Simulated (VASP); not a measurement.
# Electron bands of Nb₄GaSe₈

Nb₄GaSe₈, cubic, space group F4̄3m (No. 216); a = 10.357 Å. The bands below were calculated in VASP with the PBEsol functional (4 × 4 × 4 k-points). Dots are the computed points. Zero is the Fermi level.

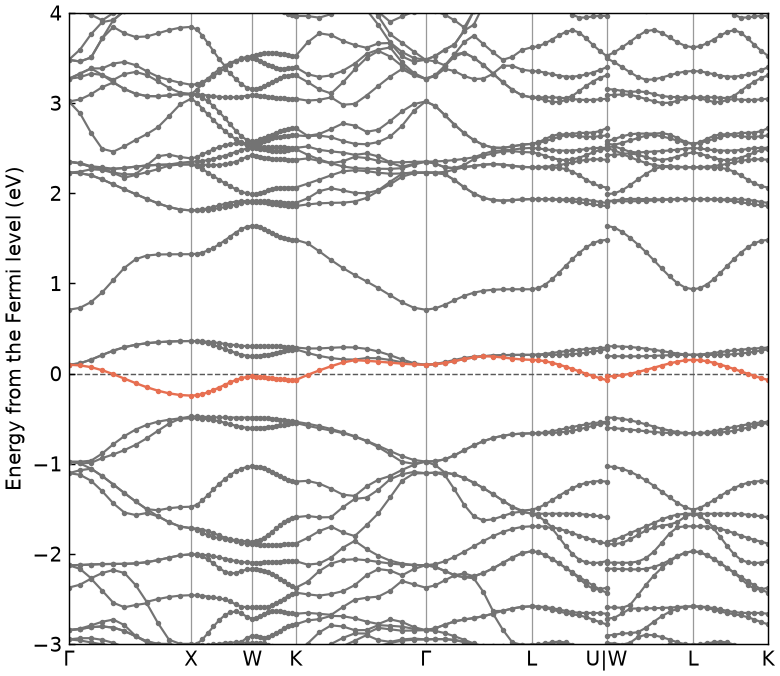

One band crosses the Fermi level on these lines, so there is no gap. It runs from −0.24 eV at X to 0.19 eV between L and Γ (about 45 % of the way from L). Spin–orbit coupling isn't included.

Cost of the run (VASP, SCF and bands, PBEsol, Nb4GaSe8, 13 atoms, k-mesh 4×4×4, cutoff 400 eV): 2.6 min of wall time on 8 MPI ranks of Intel Xeon 6975P-C (Granite Rapids), shared host.
